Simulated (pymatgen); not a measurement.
# RbCr₅S₈: powder lines when the lattice is scaled

RbCr₅S₈ (space group C2/m, No. 12), with a = 17.835 Å, b = 3.452 Å, c = 8.654 Å and β = 104.7°. Kinematic patterns for Cu Kα₁ radiation (1.5406 Å), computed for this cell and for copies with all axes scaled by +0.5 % and +1.0 %.

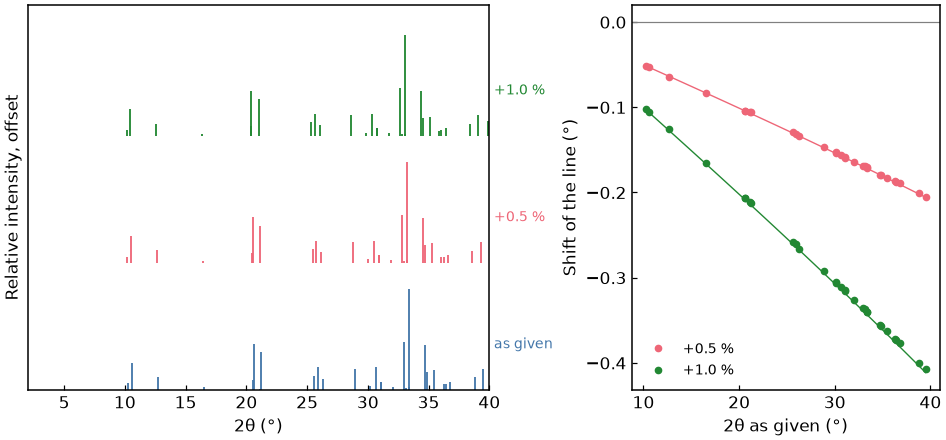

When every axis grows by 1.0 %, (200) at 10.25° moves by −0.10° and (312) at 39.50° by −0.41°. Differentiating Bragg's law gives Δ(2θ) = −2 tan θ · Δd/d (the curves on the right), so the same strain shifts lines at high angles most. That's why lattice constants are best taken from them.

Measured cost of the runs behind these results (pymatgen, X-ray powder pattern, RbCr5S8): 3 runs, 1.2 s each, on 1 thread of Arm Neoverse V2, shared host.
